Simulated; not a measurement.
Geometry relaxation of CH3N3O

The run: geometry relaxation of CH3N3O, SMILES N#N.NC=O. Method and program: RKS PBE-D4/def2-SVP.

Figures and captions count atoms from 1; the log counts them from 0 in places.

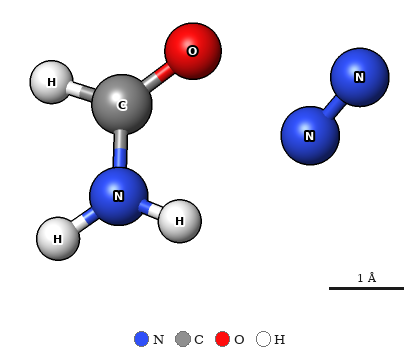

**Figure 1.** The starting structure (ball-and-stick view, seen at a tilt). Bond lengths as drawn: C–H 1.11 Å, C–N 1.34 Å, C–O 1.21 Å, H–N 1.00 to 1.01 Å and N–N 1.10 Å.

The input:
```yaml
crystal:
  periodic: [false, false, false]
  atoms:
    - {symbol: N, position_ang: [-0.333100, -0.084900, -2.093300]}
    - {symbol: N, position_ang: [0.200800, 0.280900, -2.982000]}
    - {symbol: N, position_ang: [-0.427000, -0.554400, 0.845400]}
    - {symbol: C, position_ang: [0.438700, 0.471000, 0.858600]}
    - {symbol: O, position_ang: [0.689400, 1.166800, -0.093900]}
    - {symbol: H, position_ang: [-0.876000, -0.770700, -0.032000]}
    - {symbol: H, position_ang: [-0.603100, -1.129800, 1.649100]}
    - {symbol: H, position_ang: [0.910200, 0.621100, 1.848200]}
basis:
  gaussian: {orbitals: def2-SVP}
hamiltonian: {xc: pbe, dispersion: d4}
relax: {f_tol: 0.03, max_steps: 250}
```

Machine: 4 threads of Intel Xeon, 31 GiB of memory available, shared host.

Command:
```bash
dft run in.yaml --threads 4 --pin off --events-out ev --progress --plain --max-ram 9574MiB
```

Output:
```
Functional definition: PBE
  name "PBE"
  cite "Perdew, Burke & Ernzerhof, Phys. Rev. Lett. 77, 3865 (1996) doi:10.1103/PhysRevLett.77.3865"
  parent pbe
  parameter kappa = 0.804
  parameter beta = 0.06672455060314922
  exchange = pbe_x(kappa = kappa, mu = beta*pi^2/3)
  correlation = pbe_c(beta = beta)
991 factors; their error is unknown
mean field evaluation 1: about -7581.4981 eV, gradient 6.2e1 eV
mean field evaluation 2: about -7562.1047 eV, gradient 1.1e2 eV
mean field evaluation 4: about -7589.0326 eV, gradient 1.0e1 eV
mean field evaluation 8: about -7589.2391 eV, gradient 1.9e-1 eV
mean field evaluation 16: about -7589.1830 eV, gradient 2.7e-4 eV
mean field -7589.18298143 eV, -278.8973304347 hartree, gradient 6.0e-5 eV, S^2 0.000000; 0 other end points of the search recorded, 0 dependent functions left out
the calculation of the forces begins
reference -7589.18300511 eV, -278.8973313048 hartree; 19, 19 occupied and 66, 66 virtual orbitals, 991 factors
relax step   1: F+E_penalty+E_count = -7589.29671681 eV  Δ(F+E_penalty+E_count) = +0.000e0 eV  max|allowed force component| = 1.650e0 eV/Å  Δτ_max = 0.0000 Å  (28 SCF iters, accepted)
these checks for a lower state are left out or cut short: starts, cluster_reference, orbital_swaps, neighbouring_geometries, increment
991 factors; their error is unknown
mean field -7589.29805991 eV, -278.9015594907 hartree, gradient 1.3e-5 eV, S^2 0.000000; 0 other end points of the search recorded, 0 dependent functions left out
the calculation of the forces begins
reference -7589.29808401 eV, -278.9015603765 hartree; 19, 19 occupied and 66, 66 virtual orbitals, 991 factors
relax step   2: F+E_penalty+E_count = -7589.40588483 eV  Δ(F+E_penalty+E_count) = -1.092e-1 eV  max|allowed force component| = 1.340e0 eV/Å  Δτ_max = 0.1995 Å  (38 SCF iters, accepted)
these checks for a lower state are left out or cut short: starts, cluster_reference, orbital_swaps, neighbouring_geometries, increment
991 factors; their error is unknown
mean field evaluation 32: about -7589.3262 eV, gradient 5.3e-6 eV
mean field -7589.32618796 eV, -278.9025931774 hartree, gradient 5.3e-6 eV, S^2 0.000000; 0 other end points of the search recorded, 0 dependent functions left out
the calculation of the forces begins
reference -7589.32621261 eV, -278.9025940834 hartree; 19, 19 occupied and 66, 66 virtual orbitals, 991 factors
relax step   3: F+E_penalty+E_count = -7589.42769781 eV  Δ(F+E_penalty+E_count) = -2.181e-2 eV  max|allowed force component| = 3.891e-1 eV/Å  Δτ_max = 0.1951 Å  (31 SCF iters, accepted)
these checks for a lower state are left out or cut short: starts, cluster_reference, orbital_swaps, neighbouring_geometries, increment
991 factors; their error is unknown
mean field -7589.32720742 eV, -278.9026306420 hartree, gradient 2.6e-5 eV, S^2 0.000000; 0 other end points of the search recorded, 0 dependent functions left out
the calculation of the forces begins
reference -7589.32723202 eV, -278.9026315460 hartree; 19, 19 occupied and 66, 66 virtual orbitals, 991 factors
relax step   4: F+E_penalty+E_count = -7589.42839231 eV  Δ(F+E_penalty+E_count) = -6.945e-4 eV  max|allowed force component| = 5.393e-1 eV/Å  Δτ_max = 0.0499 Å  (29 SCF iters, accepted)
these checks for a lower state are left out or cut short: starts, cluster_reference, orbital_swaps, neighbouring_geometries, increment
991 factors; their error is unknown
mean field -7589.33078482 eV, -278.9027621088 hartree, gradient 2.3e-5 eV, S^2 0.000000; 0 other end points of the search recorded, 0 dependent functions left out
the calculation of the forces begins
reference -7589.33080933 eV, -278.9027630097 hartree; 19, 19 occupied and 66, 66 virtual orbitals, 991 factors
relax step   5: F+E_penalty+E_count = -7589.43295494 eV  Δ(F+E_penalty+E_count) = -4.563e-3 eV  max|allowed force component| = 8.383e-2 eV/Å  Δτ_max = 0.0560 Å  (30 SCF iters, accepted)
these checks for a lower state are left out or cut short: starts, cluster_reference, orbital_swaps, neighbouring_geometries, increment
991 factors; their error is unknown
mean field -7589.33143794 eV, -278.9027861108 hartree, gradient 2.4e-5 eV, S^2 0.000000; 0 other end points of the search recorded, 0 dependent functions left out
the calculation of the forces begins
reference -7589.33146245 eV, -278.9027870113 hartree; 19, 19 occupied and 66, 66 virtual orbitals, 991 factors
relax step   6: F+E_penalty+E_count = -7589.43389490 eV  Δ(F+E_penalty+E_count) = -9.400e-4 eV  max|allowed force component| = 3.108e-2 eV/Å  Δτ_max = 0.0561 Å  (31 SCF iters, accepted)
these checks for a lower state are left out or cut short: starts, cluster_reference, orbital_swaps, neighbouring_geometries, increment
991 factors; their error is unknown
mean field -7589.33172830 eV, -278.9027967811 hartree, gradient 2.3e-5 eV, S^2 0.000000; 0 other end points of the search recorded, 0 dependent functions left out
the calculation of the forces begins
reference -7589.33175288 eV, -278.9027976846 hartree; 19, 19 occupied and 66, 66 virtual orbitals, 991 factors
relax step   7: F+E_penalty+E_count = -7589.43412685 eV  Δ(F+E_penalty+E_count) = -2.319e-4 eV  max|allowed force component| = 7.822e-2 eV/Å  Δτ_max = 0.0438 Å  (31 SCF iters, accepted)
these checks for a lower state are left out or cut short: starts, cluster_reference, orbital_swaps, neighbouring_geometries, increment
991 factors; their error is unknown
mean field evaluation 64: about -7589.3318 eV, gradient 2.8e-1 eV
mean field -7589.33194781 eV, -278.9028048480 hartree, gradient 1.8e-5 eV, S^2 0.000000; 0 other end points of the search recorded, 0 dependent functions left out
the calculation of the forces begins
reference -7589.33197239 eV, -278.9028057513 hartree; 19, 19 occupied and 66, 66 virtual orbitals, 991 factors
relax step   8: F+E_penalty+E_count = -7589.43435086 eV  Δ(F+E_penalty+E_count) = -2.240e-4 eV  max|allowed force component| = 4.697e-2 eV/Å  Δτ_max = 0.0068 Å  (33 SCF iters, accepted)
these checks for a lower state are left out or cut short: starts, cluster_reference, orbital_swaps, neighbouring_geometries, increment
991 factors; their error is unknown
mean field -7589.33212916 eV, -278.9028115124 hartree, gradient 1.9e-5 eV, S^2 0.000000; 0 other end points of the search recorded, 0 dependent functions left out
the calculation of the forces begins
reference -7589.33215374 eV, -278.9028124160 hartree; 19, 19 occupied and 66, 66 virtual orbitals, 991 factors
relax step   9: F+E_penalty+E_count = -7589.43454685 eV  Δ(F+E_penalty+E_count) = -1.960e-4 eV  max|allowed force component| = 9.851e-3 eV/Å  Δτ_max = 0.0146 Å  (31 SCF iters, accepted)
```

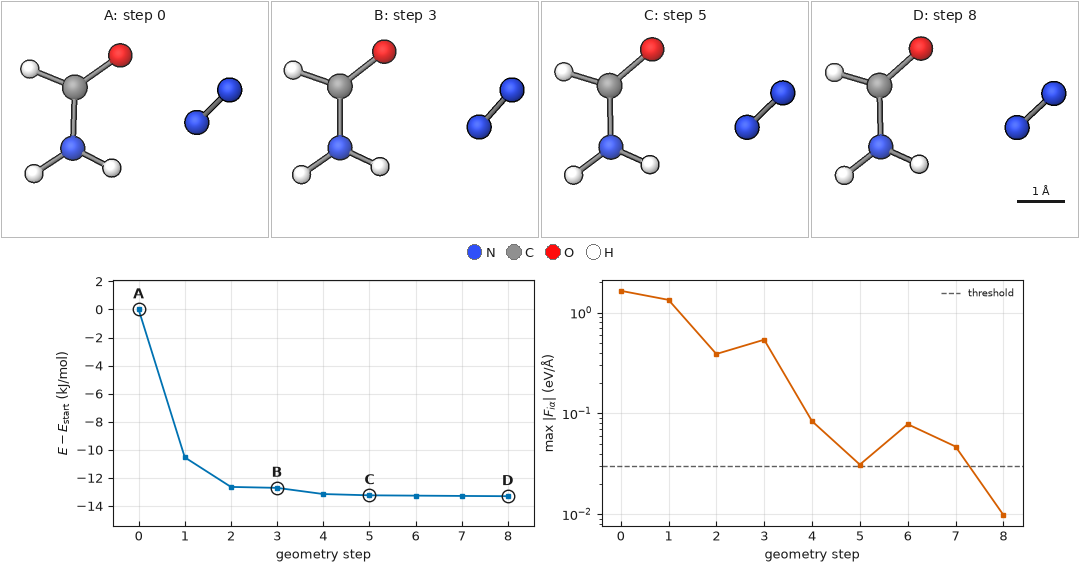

**Figure 2.** Frames of the relaxation (ball-and-stick view, seen at a tilt) above the curves, on which the letters mark them (the first geometry is step 0 here and step 1 in the log).

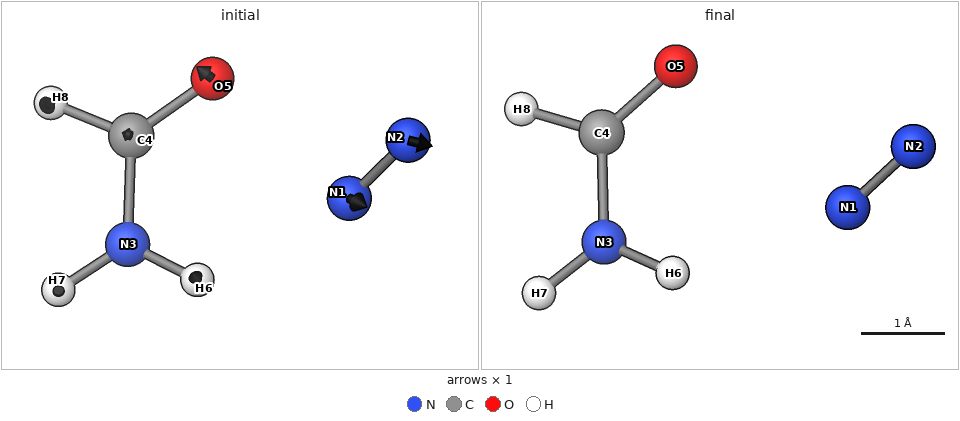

**Figure 3.** Before (left) and after (right) the relaxation, at one scale (ball-and-stick view, seen at a tilt). The black arrows give the displacements, at true length. Over 8 geometry steps the energy falls by 13.3 kJ/mol. Largest force component: 1.6 eV/Å at the start, 0.0099 eV/Å at the end. The largest moves after the best rigid fit, 0.31 Å, are those of N1 and N2. Largest moves by element: N 0.31 Å, O 0.26 Å, H 0.24 Å, C 0.13 Å. Among the contacts that change: C4–H8 1.106 → 1.130 Å, N3–C4 1.342 → 1.363 Å, C4–O5 1.206 → 1.222 Å, N3–H7 1.004 → 1.019 Å. (Atoms are counted from 1 in the order of the input.)

```
991 factors; their error is unknown
mean field -7589.33212916 eV, -278.9028115124 hartree, gradient 2.1e-5 eV, S^2 0.000000; 1 other end points of the search recorded, 0 dependent functions left out
the calculation of the forces begins
reference -7589.33215374 eV, -278.9028124160 hartree; 19, 19 occupied and 66, 66 virtual orbitals, 991 factors
Total energy: -7589.43457143 eV, -278.9065761967 hartree
Atom 0 at    -0.396535    -0.207801    -2.372386 Å, force     0.000446    -0.000098    -0.000342 eV/Å
Atom 1 at     0.028699     0.353894    -3.232009 Å, force    -0.000926     0.000976     0.000297 eV/Å
Atom 2 at    -0.385105    -0.558215     0.876582 Å, force     0.000213    -0.002554     0.008897 eV/Å
Atom 3 at     0.483409     0.487655     0.980965 Å, force    -0.004947    -0.004707    -0.009851 eV/Å
Atom 4 at     0.900759     1.153147     0.045500 Å, force     0.005431     0.004933    -0.001682 eV/Å
Atom 5 at    -0.723481    -0.828710    -0.049830 Å, force     0.003063     0.002160     0.000882 eV/Å
Atom 6 at    -0.691286    -1.078644     1.697403 Å, force    -0.002358    -0.001079    -0.000175 eV/Å
Atom 7 at     0.783440     0.678672     2.053875 Å, force    -0.000922     0.000368     0.001974 eV/Å
Dipole moment:    -0.395885    -0.548540     0.344390 e Å
```

Trajectory as extended XYZ (Å, eV, eV/Å), 9 frames, from step=1 to step=9:
```
8
Properties=species:S:1:pos:R:3:forces:R:3 step=1 energy=-7589.29672
N    -0.3331   -0.0849   -2.0933   -1.0957  -0.8134   1.2375
N     0.2008    0.2809   -2.9820    0.9705   0.6782  -1.6497
N    -0.4270   -0.5544    0.8454   -0.3548  -0.3546  -0.0040
C     0.4387    0.4710    0.8586    0.0039  -0.2351   0.6118
O     0.6894    1.1668   -0.0939    0.5368   1.1585  -1.0213
H    -0.8760   -0.7707   -0.0320   -0.2994  -0.1768  -0.4576
H    -0.6031   -1.1298    1.6491   -0.0747  -0.3471   0.5769
H     0.9102    0.6211    1.8482    0.3136   0.0903   0.7063
8
Properties=species:S:1:pos:R:3:forces:R:3 step=2 energy=-7589.40589
N    -0.4003   -0.1623   -2.2644    0.9341   0.7021  -1.3405
N     0.2133    0.3055   -3.0816   -0.9619  -0.7286   1.2283
N    -0.4249   -0.5504    0.8757   -0.1027  -0.0797  -0.0798
C     0.4516    0.4841    0.9135    0.1033   0.1543  -0.0574
O     0.7190    1.2092   -0.0324    0.0654   0.1073  -0.0437
H    -0.8732   -0.7590   -0.0154   -0.1016  -0.0702  -0.1085
H    -0.6057   -1.1421    1.6799   -0.0004  -0.0852   0.1733
H     0.9202    0.6151    1.9247    0.0639   0.0000   0.2283
8
Properties=species:S:1:pos:R:3:forces:R:3 step=3 energy=-7589.42770
N    -0.3824   -0.1604   -2.4065    0.2282   0.1817  -0.3711
N     0.1607    0.2918   -3.2689   -0.2398  -0.1886   0.3891
N    -0.4196   -0.5492    0.9183   -0.0401  -0.0229  -0.0764
C     0.4588    0.4873    0.9768    0.0613   0.1031  -0.0393
O     0.7441    1.2158    0.0389    0.0435   0.0504  -0.0499
H    -0.8569   -0.7551    0.0193   -0.0581  -0.0504  -0.0662
H    -0.6118   -1.1440    1.7197   -0.0042  -0.0533   0.1069
H     0.9071    0.6138    2.0025    0.0091  -0.0200   0.1067
8
Properties=species:S:1:pos:R:3:forces:R:3 step=4 energy=-7589.42839
N    -0.3916   -0.2055   -2.4258    0.3531   0.3467  -0.5136
N     0.1472    0.3183   -3.2515   -0.3568  -0.3429   0.5393
N    -0.4171   -0.5459    0.9123    0.0009   0.0262  -0.0605
C     0.4638    0.4911    0.9809    0.0588   0.0780  -0.0531
O     0.7647    1.2179    0.0454    0.0005  -0.0211   0.0264
H    -0.8461   -0.7539    0.0086   -0.0341  -0.0403  -0.0318
H    -0.6201   -1.1378    1.7147    0.0011  -0.0247   0.0631
H     0.8992    0.6158    2.0155   -0.0235  -0.0217   0.0303
8
Properties=species:S:1:pos:R:3:forces:R:3 step=5 energy=-7589.43296
N    -0.3916   -0.1987   -2.3928   -0.0072  -0.0062   0.0174
N     0.1086    0.3268   -3.2347    0.0021   0.0062  -0.0087
N    -0.4078   -0.5483    0.8947   -0.0367  -0.0217  -0.0788
C     0.4707    0.4910    0.9728    0.0003  -0.0220   0.0838
O     0.8157    1.1961    0.0378    0.0146   0.0248  -0.0296
H    -0.8119   -0.7851   -0.0156    0.0247   0.0002   0.0364
H    -0.6360   -1.1162    1.7095   -0.0033   0.0067   0.0061
H     0.8522    0.6343    2.0283    0.0054   0.0119  -0.0267
8
Properties=species:S:1:pos:R:3:forces:R:3 step=6 energy=-7589.43390
N    -0.3944   -0.2027   -2.3713    0.0051   0.0060  -0.0148
N     0.0654    0.3262   -3.2340   -0.0083  -0.0055   0.0148
N    -0.3982   -0.5500    0.8816    0.0129   0.0164  -0.0307
C     0.4772    0.4910    0.9808   -0.0214  -0.0156  -0.0284
O     0.8542    1.1824    0.0469    0.0170   0.0102   0.0104
H    -0.7636   -0.7946   -0.0425    0.0011  -0.0077   0.0311
H    -0.6643   -1.1039    1.6943   -0.0034  -0.0034   0.0072
H     0.8235    0.6516    2.0443   -0.0029  -0.0004   0.0103
8
Properties=species:S:1:pos:R:3:forces:R:3 step=7 energy=-7589.43413
N    -0.3996   -0.2066   -2.3677   -0.0025  -0.0055   0.0033
N     0.0335    0.3365   -3.2352    0.0022   0.0067  -0.0047
N    -0.3898   -0.5525    0.8748    0.0038  -0.0075  -0.0051
C     0.4826    0.4902    0.9852   -0.0010   0.0130  -0.0732
O     0.8913    1.1650    0.0511   -0.0084  -0.0303   0.0782
H    -0.7265   -0.8129   -0.0569    0.0103   0.0065   0.0738
H    -0.6849   -1.0888    1.6908    0.0060   0.0179  -0.0439
H     0.7933    0.6690    2.0581   -0.0104  -0.0008  -0.0285
8
Properties=species:S:1:pos:R:3:forces:R:3 step=8 energy=-7589.43435
N    -0.4002   -0.2052   -2.3705    0.0004  -0.0023   0.0000
N     0.0366    0.3417   -3.2339   -0.0007   0.0031  -0.0005
N    -0.3899   -0.5536    0.8766    0.0005  -0.0101  -0.0087
C     0.4823    0.4894    0.9828   -0.0130  -0.0088  -0.0108
O     0.8919    1.1613    0.0482    0.0081   0.0017   0.0187
H    -0.7284   -0.8178   -0.0527    0.0059   0.0029   0.0470
H    -0.6839   -1.0871    1.6943    0.0026   0.0125  -0.0279
H     0.7915    0.6714    2.0553   -0.0038   0.0010  -0.0177
8
Properties=species:S:1:pos:R:3:forces:R:3 step=9 energy=-7589.43455
N    -0.3965   -0.2078   -2.3724    0.0004  -0.0001  -0.0003
N     0.0287    0.3539   -3.2320   -0.0009   0.0010   0.0003
N    -0.3851   -0.5582    0.8766    0.0002  -0.0026   0.0089
C     0.4834    0.4877    0.9810   -0.0049  -0.0047  -0.0099
O     0.9008    1.1531    0.0455    0.0054   0.0049  -0.0017
H    -0.7235   -0.8287   -0.0498    0.0031   0.0022   0.0009
H    -0.6913   -1.0786    1.6974   -0.0024  -0.0011  -0.0002
H     0.7834    0.6787    2.0539   -0.0009   0.0004   0.0020
```

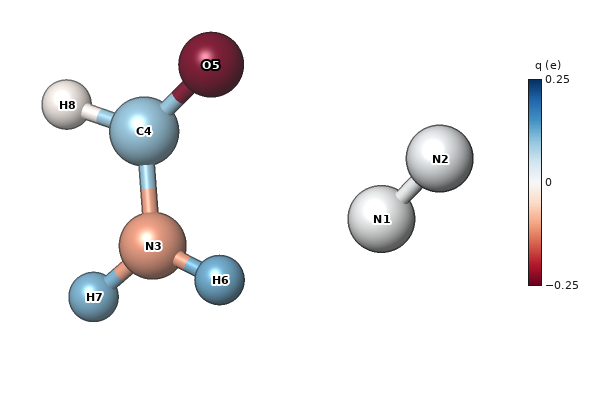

**Figure 4.** Mulliken charges, as the colour of each atom (ball-and-stick view, seen at a tilt; atoms are numbered from 1 in the order of the input; Mulliken charges depend strongly on the basis). By element: N −0.11 to +0.01, C +0.10, O −0.24 and H −0.01 to +0.13 e.

Key numbers:

- outcome: converged
- total energy: −7589.4346 eV
- mean-field energy: −7589.3322 eV
- dispersion energy: −0.1024 eV
- SCF solution under orbital rotations: stable
- largest force (length of the vector) at the end: 0.012 eV/Å
- dipole moment: 3.65 D
- wall time: 4.5 s (CPU time 15 s)
- peak memory: 0.14 GiB
